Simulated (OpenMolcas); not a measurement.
# Sm²⁺ among point charges: CASSCF levels and susceptibility, part 2 of 2

Aim: the splitting of the states of Sm²⁺ in the field of 8 point charges, its lowest levels with spin-orbit coupling and its magnetic susceptibility.

OpenMolcas 26.06; ANO-RCC-VDZP, DKH2, active space 6 electrons in 7 orbitals (4f), orbitals: highest spin of each parity. Surroundings: 8 point charges of -0.5 e arranged as a square antiprism (D4d), 2.27 Å from the ion, with a polar angle of 64.7° against the regular 57.3°. Earlier steps stand in the parts before.

## 7. State interaction with spin-orbit coupling

The input, a.inp:

```
&RASSI
NrOfJobIphs=3 7 86 76
1 2 3 4 5 6 7
1 2 3 4 5 6 7 8 9 10 11 12 13 14 15 16 17 18 19 20 21 22 23 24 25 26 27
28 29 30 31 32 33 34 35 36 37 38 39 40 41 42 43 44 45 46 47 48 49 50 51
52 53 54 55 56 57 58 59 60 61 62 63 64 65 66 67 68 69 70 71 72 73 74 75
76 77 78 79 80 81 82 83 84 85 86
1 2 3 4 5 6 7 8 9 10 11 12 13 14 15 16 17 18 19 20 21 22 23 24 25 26 27
28 29 30 31 32 33 34 35 36 37 38 39 40 41 42 43 44 45 46 47 48 49 50 51
52 53 54 55 56 57 58 59 60 61 62 63 64 65 66 67 68 69 70 71 72 73 74 75
76
IphNames
JOB001
JOB002
JOB003
EJob
SpinOrbit
DIPRint=1.0
SOCoupling=1000.0
Subsets=2
Property=9
'ANGMOM' 1 'ANGMOM' 2 'ANGMOM' 3 'MLTPL  1' 1 'MLTPL  1' 2 'MLTPL  1' 3
'AMFI' 1 'AMFI' 2 'AMFI' 3
SOProperty=3
'ANGMOM' 1 'ANGMOM' 2 'ANGMOM' 3
```

Started as:

```
> OMP_NUM_THREADS=1 MOLCAS_MEM=2252 MOLCAS_PROJECT=a pymolcas a.inp > a.log
```

The log of the run:

```text
SPIN-FREE ENERGIES:
  (Shifted by EMIN (a.u.) =     -10419.7490989360)

 SF State       Relative EMIN(au)   Rel lowest level(eV)    D:o, cm**(-1)      L_eff

     1             0.0000000000        0.0000000000              0.0000         3.0
     2             0.0000000000        0.0000000000              0.0000         3.0
     3             0.0024086131        0.0655417006            528.6295         3.0
     4             0.0024086131        0.0655417006            528.6295         3.0
     5             0.0045160740        0.1228886329            991.1637         3.0
     6             0.0045160740        0.1228886329            991.1637         3.0
     7             0.0049760431        0.1354050294           1092.1152         3.0
     8             0.1008911653        2.7453884673          22143.0513         2.0
     9             0.1008911653        2.7453884673          22143.0513         2.0
    10             0.1015563411        2.7634888247          22289.0405         2.0
    11             0.1015563411        2.7634888247          22289.0405         2.0
    12             0.1016730522        2.7666646930          22314.6556         2.0
    13             0.1153124979        3.1378129188          25308.1680         8.0
    14             0.1153340390        3.1383990828          25312.8957         8.0
    15             0.1153340390        3.1383990828          25312.8957         8.0
    16             0.1154000315        3.1401948295          25327.3794         8.0
    17             0.1154000315        3.1401948295          25327.3794         8.0
    18             0.1155153072        3.1433316426          25352.6795         8.0
    19             0.1155153072        3.1433316426          25352.6795         8.0
    20             0.1156834851        3.1479079945          25389.5902         8.0
    21             0.1156904834        3.1480984301          25391.1262         8.0
    22             0.1159140528        3.1541820627          25440.1940         8.0
    23             0.1159140528        3.1541820627          25440.1940         8.0
    24             0.1160142019        3.1569072580          25462.1742         8.0
    25             0.1160142169        3.1569076667          25462.1775         8.0
    26             0.1161331434        3.1601438204          25488.2788         8.0
    27             0.1161331434        3.1601438204          25488.2788         8.0
    28             0.1162422463        3.1631126632          25512.2242         8.0
    29             0.1162422463        3.1631126632          25512.2242         8.0
    30             0.1196081922        3.2547047166          26250.9639         4.0
    31             0.1196167164        3.2549366723          26252.8347         4.0
    32             0.1204693397        3.2781377343          26439.9639         4.0
    33             0.1204693397        3.2781377343          26439.9639         4.0
    34             0.1211233087        3.2959331368          26583.4935         4.0
    35             0.1211233087        3.2959331368          26583.4935         4.0
    36             0.1217630027        3.3133400981          26723.8901         4.0
    37             0.1217630027        3.3133400981          26723.8901         4.0
    38             0.1220300287        3.3206062455          26782.4956         4.0
    39             0.1390049027        3.7825160976          30508.0498         5.0
    40             0.1390068682        3.7825695813          30508.4812         5.0
Eigenvalues of complex Hamiltonian:
   -----------------------------------
  (Shifted by EMIN (a.u.) =     -10419.7490989360)

 SO State       Relative EMIN(au)   Rel lowest level(eV)    D:o, cm**(-1)     J-value

     1            -0.0122296501        0.0000000000              0.0000         0.8
     2            -0.0119354964        0.0080043304             64.5593         1.1
     3            -0.0100940859        0.0581116634            468.7022         1.3
     4            -0.0100940859        0.0581116634            468.7022         1.3
     5            -0.0077938702        0.1207037193            973.5412         1.6
     6            -0.0077938702        0.1207037193            973.5412         1.6
     7            -0.0076669394        0.1241576827           1001.3992         1.6
     8            -0.0076669395        0.1241576809           1001.3992         1.6
     9            -0.0076164618        0.1255312497           1012.4778         1.8
    10            -0.0048701933        0.2002610228           1615.2141         1.8
    11            -0.0048701933        0.2002610228           1615.2141         1.8
    12            -0.0047432095        0.2037164266           1643.0838         3.0
    13            -0.0045640897        0.2085905244           1682.3960         2.8
    14            -0.0045640897        0.2085905244           1682.3960         2.8
    15            -0.0040695478        0.2220476958           1790.9354         2.2
    16            -0.0040695478        0.2220476945           1790.9354         2.2
    17            -0.0017879809        0.2841322942           2291.6815         1.9
    18            -0.0017879262        0.2841337811           2291.6935         1.9
    19            -0.0005851499        0.3168629926           2555.6724         4.0
    20            -0.0005584217        0.3175903035           2561.5385         2.8
    21            -0.0005584217        0.3175903035           2561.5385         2.8
    22            -0.0005358441        0.3182046725           2566.4938         3.9
    23            -0.0005358441        0.3182046725           2566.4938         3.9
    24            -0.0004390606        0.3208382859           2587.7353         3.5
    25            -0.0004390606        0.3208382847           2587.7353         3.5
    26             0.0015275813        0.3743533360           3019.3633         1.9
    27             0.0015275813        0.3743533360           3019.3633         1.9
    28             0.0030587056        0.4160173507           3355.4062         3.2
    29             0.0030587235        0.4160178380           3355.4102         3.2
    30             0.0036527566        0.4321823036           3485.7854         4.0
    31             0.0036527566        0.4321823036           3485.7854         4.0
    32             0.0040455840        0.4428716818           3572.0010         4.6
    33             0.0040455840        0.4428716822           3572.0010         4.6
    34             0.0042645650        0.4488304573           3620.0618         4.9
    35             0.0042645650        0.4488304573           3620.0618         4.9
    36             0.0043346916        0.4507387012           3635.4528         5.0
    37             0.0051385306        0.4726122731           3811.8751         2.0
    38             0.0051385306        0.4726122731           3811.8751         2.0
    39             0.0066170657        0.5128452620           4136.3760         3.6
    40             0.0066170657        0.5128452620           4136.3760         3.6
    41             0.0079161620        0.5481954729           4421.4947         4.5
Weights of the five most important spin-orbit-free states for each spin-orbit state.

 SO State  Total energy (au)           Spin-free states, spin, and weights
 -------------------------------------------------------------------------------------------------------
    1        -0.012230       2 3.0  0.3449    1 3.0  0.3449    3 3.0  0.0942    4 3.0  0.0942    6 3.0  0.0323
    2        -0.011935       2 3.0  0.3946    1 3.0  0.3946    3 3.0  0.0790    4 3.0  0.0790    9 2.0  0.0132
    3        -0.010094       1 3.0  0.2713    2 3.0  0.2713    3 3.0  0.1356    4 3.0  0.1356    6 3.0  0.0843
    4        -0.010094       2 3.0  0.2713    1 3.0  0.2713    3 3.0  0.1356    4 3.0  0.1356    5 3.0  0.0843
    5        -0.007794       3 3.0  0.2360    4 3.0  0.2360    6 3.0  0.1509    5 3.0  0.1251    7 3.0  0.1087
    6        -0.007794       3 3.0  0.2360    4 3.0  0.2360    5 3.0  0.1509    6 3.0  0.1251    7 3.0  0.1087
    7        -0.007667       4 3.0  0.3051    2 3.0  0.2467    1 3.0  0.2467    6 3.0  0.0676    5 3.0  0.0676
    8        -0.007667       3 3.0  0.3051    1 3.0  0.2467    2 3.0  0.2467    6 3.0  0.0676    5 3.0  0.0676
    9        -0.007616       7 3.0  0.2211    5 3.0  0.1882    6 3.0  0.1882    1 3.0  0.1150    2 3.0  0.1150
   10        -0.004870       1 3.0  0.3166    2 3.0  0.1959    3 3.0  0.1669    4 3.0  0.1669    6 3.0  0.0567
   11        -0.004870       2 3.0  0.3166    1 3.0  0.1959    3 3.0  0.1669    4 3.0  0.1669    5 3.0  0.0567
   12        -0.004743       3 3.0  0.2721    4 3.0  0.2721    6 3.0  0.1319    5 3.0  0.1319    2 3.0  0.0877
```

Time for these steps: 2 min (1 thread of Intel Xeon Platinum 8488C (Sapphire Rapids), shared host).

States without spin-orbit coupling:

```
  state  degeneracy  E (cm-1)  free-ion L (%)
 septet           2         0         F (100)
 septet           2       529         F (100)
 septet           2       991         F (100)
 septet           1      1092         F (100)
quintet           2     22143         D (100)
quintet           2     22289         D (100)
quintet           1     22315         D (100)
quintet           1     25308         L (100)
quintet           2     25313         L (100)
quintet           2     25327         L (100)
quintet           2     25353         L (100)
quintet           1     25390         L (100)
quintet           1     25391         L (100)
quintet           2     25440         L (100)
quintet           2     25462         L (100)
quintet           2     25488         L (100)
quintet           2     25512         L (100)
quintet           1     26251         G (100)
quintet           1     26253         G (100)
quintet           2     26440         G (100)
quintet           2     26583         G (100)
quintet           2     26724         G (100)
quintet           1     26782         G (100)
quintet           2     30508          H (99)
```

With spin-orbit coupling:

```json
{"E (cm-1)": "0.0", "Degeneracy": "1", "2S+1": "7", "J": "0.75", "abs mJ (%)": "0 (100)", "g": ""}
{"E (cm-1)": "64.6", "Degeneracy": "1", "2S+1": "7", "J": "1.13", "abs mJ (%)": "0 (100)", "g": ""}
{"E (cm-1)": "468.7", "Degeneracy": "2", "2S+1": "7", "J": "1.56", "abs mJ (%)": "1 (100)", "g": "0.00 0.00 0.46"}
{"E (cm-1)": "973.5", "Degeneracy": "2", "2S+1": "7", "J": "1.83", "abs mJ (%)": "1 (100)", "g": "0.00 0.00 5.64"}
{"E (cm-1)": "1001", "Degeneracy": "2", "2S+1": "7", "J": "2.37", "abs mJ (%)": "2 (100)", "g": "0.00 0.00 3.53"}
{"E (cm-1)": "1012", "Degeneracy": "1", "2S+1": "7", "J": "1.82", "abs mJ (%)": "0 (100)", "g": ""}
{"E (cm-1)": "1615", "Degeneracy": "2", "2S+1": "7", "J": "3.25", "abs mJ (%)": "3 (100)", "g": "0.00 0.00 7.30"}
{"E (cm-1)": "1643", "Degeneracy": "1", "2S+1": "7", "J": "2.98", "abs mJ (%)": "0 (100)", "g": ""}
{"E (cm-1)": "1682", "Degeneracy": "2", "2S+1": "7", "J": "2.95", "abs mJ (%)": "1 (100)", "g": "0.00 0.00 2.93"}
{"E (cm-1)": "1791", "Degeneracy": "2", "2S+1": "7", "J": "2.88", "abs mJ (%)": "2 (100)", "g": "0.00 0.00 6.79"}
{"E (cm-1)": "2292", "Degeneracy": "2", "2S+1": "7", "J": "4.15", "abs mJ (%)": "4 (100)", "g": "0.00 0.00 10.94"}
{"E (cm-1)": "2556", "Degeneracy": "1", "2S+1": "7", "J": "3.96", "abs mJ (%)": "0 (100)", "g": ""}
{"E (cm-1)": "2562", "Degeneracy": "2", "2S+1": "7", "J": "3.95", "abs mJ (%)": "3 (100)", "g": "0.00 0.00 9.29"}
{"E (cm-1)": "2566", "Degeneracy": "2", "2S+1": "7", "J": "3.97", "abs mJ (%)": "1 (100)", "g": "0.00 0.00 3.20"}
{"E (cm-1)": "2588", "Degeneracy": "2", "2S+1": "7", "J": "3.97", "abs mJ (%)": "2 (100)", "g": "0.00 0.00 6.45"}
{"E (cm-1)": "3019", "Degeneracy": "2", "2S+1": "7", "J": "5.06", "abs mJ (%)": "5 (100)", "g": "0.00 0.00 14.51"}
{"E (cm-1)": "3355", "Degeneracy": "2", "2S+1": "7", "J": "4.98", "abs mJ (%)": "4 (100)", "g": "0.00 0.00 12.21"}
{"E (cm-1)": "3486", "Degeneracy": "2", "2S+1": "7", "J": "4.95", "abs mJ (%)": "3 (100)", "g": "0.00 0.00 9.60"}
{"E (cm-1)": "3572", "Degeneracy": "2", "2S+1": "7", "J": "4.95", "abs mJ (%)": "2 (100)", "g": "0.00 0.00 6.63"}
{"E (cm-1)": "3620", "Degeneracy": "2", "2S+1": "7", "J": "4.97", "abs mJ (%)": "1 (100)", "g": "0.00 0.00 3.37"}
{"E (cm-1)": "3635", "Degeneracy": "1", "2S+1": "7", "J": "4.97", "abs mJ (%)": "0 (100)", "g": ""}
{"E (cm-1)": "3812", "Degeneracy": "2", "2S+1": "7", "J": "6.00", "abs mJ (%)": "6 (100)", "g": "0.00 0.00 17.97"}
{"E (cm-1)": "4136", "Degeneracy": "2", "2S+1": "7", "J": "5.94", "abs mJ (%)": "5 (100)", "g": "0.00 0.00 15.44"}
{"E (cm-1)": "4421", "Degeneracy": "2", "2S+1": "7", "J": "5.91", "abs mJ (%)": "4 (100)", "g": "0.00 0.00 12.80"}
```

The table of states holds 24 of 100 computed; the rest, higher up, is left out. Principal g values are given for doublets only; a zero marks a field direction without first-order Zeeman splitting.

Powder χT (cm³ K/mol): 0.04 at 2 K, 0.11 at 5 K, 0.22 at 10 K, 0.43 at 20 K, 0.84 at 50 K, 1.13 at 100 K, 1.30 at 150 K, 1.44 at 200 K, 1.56 at 250 K, 1.66 at 300 K.

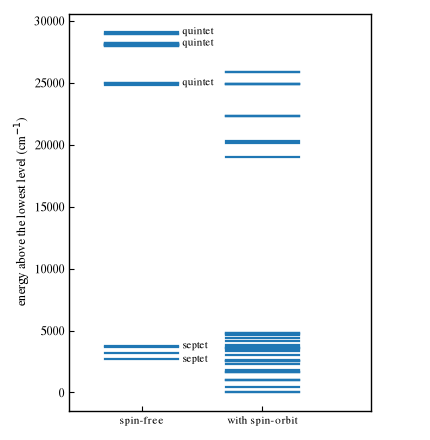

The states in the field without (left) and with (right) spin-orbit coupling.

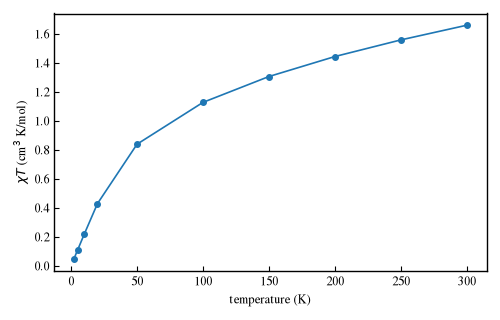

χT against temperature.

Orbitals of the lowest block (energies include the constant potential of the surroundings):

```
shell     space  energy (hartree)  mean occupation  ⟨r²⟩ (bohr²)
   1s  inactive        -1727.1068            2.000      0.000671
   2s  inactive         -286.2122            2.000        0.0110
   2p  inactive         -255.5553            6.000       0.00886
   3s  inactive          -64.1252            2.000        0.0737
   3p  inactive          -54.2773            6.000        0.0737
   3d  inactive          -40.6992           10.000        0.0625
   4s  inactive          -13.1568            2.000         0.379
   4p  inactive           -9.8127            6.000         0.427
   4d  inactive           -4.9542           10.000         0.526
   4f      RAS2                              6.000          1.10
   5s  inactive           -1.4957            2.000          2.34
   5p  inactive           -0.6033            6.000          3.17
```

## 8. Results

What follows sums up all 2 parts.

| quantity | value |
| --- | --- |
| method | CASSCF |
| spin-free ground state | septet, 2-fold in its orbital part |
| first state of the same spin within the active space | septet at 529 cm⁻¹ |
| lowest level | 1-fold |
| next level | 64.6 cm⁻¹ |
| χT at 300 K | 1.66 cm³ K/mol |
| effective moment at 300 K | 3.64 μB |

The spin-free ground state (septet) comes to 100 % from free-ion F terms and keeps the highest spin of the shell. The quintets, triplets, singlets rest on orbitals optimised for another spin in at least one step, which raises them against the optimised states. Not all states of the active space went into the spin-orbit step. High states of lower spin are left out of the spin-orbit mixing, and CASSCF puts spin-flip levels too high. This is an electrostatic model: the charges have no orbitals.
